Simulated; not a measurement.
# Structure of GaIr

GaIr, cubic, space group Pm3̄m (No. 221); a = 3.020 Å. This is the relaxed structure, by PBEsol.

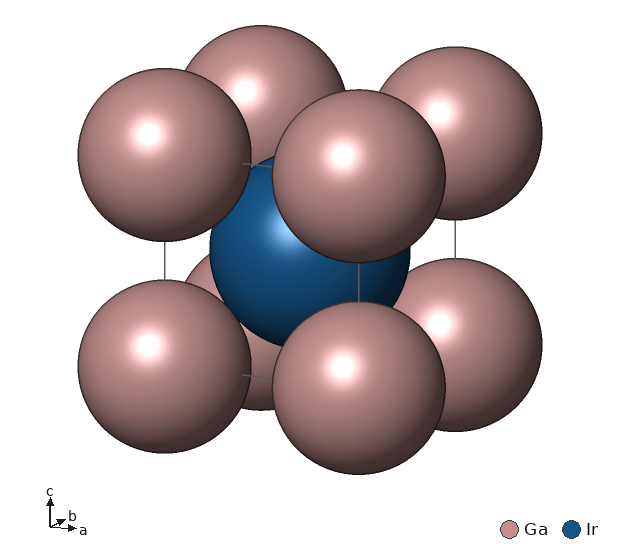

Balls are drawn so that nearest neighbours touch.

Each Ga has eight Ir neighbours, 2.62 Å away, at the corners of a regular cube. Around each Ir lie eight Ga and six Ir, eight at 2.62 Å and six at 3.02 Å.

With 1 formula unit in a cell of 27.6 Å³ the density is 15.78 g/cm³.

Cost of the run (cell relaxation, PBEsol, GaIr, 2 atoms, k-mesh 12×12×12, cutoff 1088.5 eV): 18 s of wall time on 4 threads of AMD EPYC 7R43 (Zen 3), shared host.
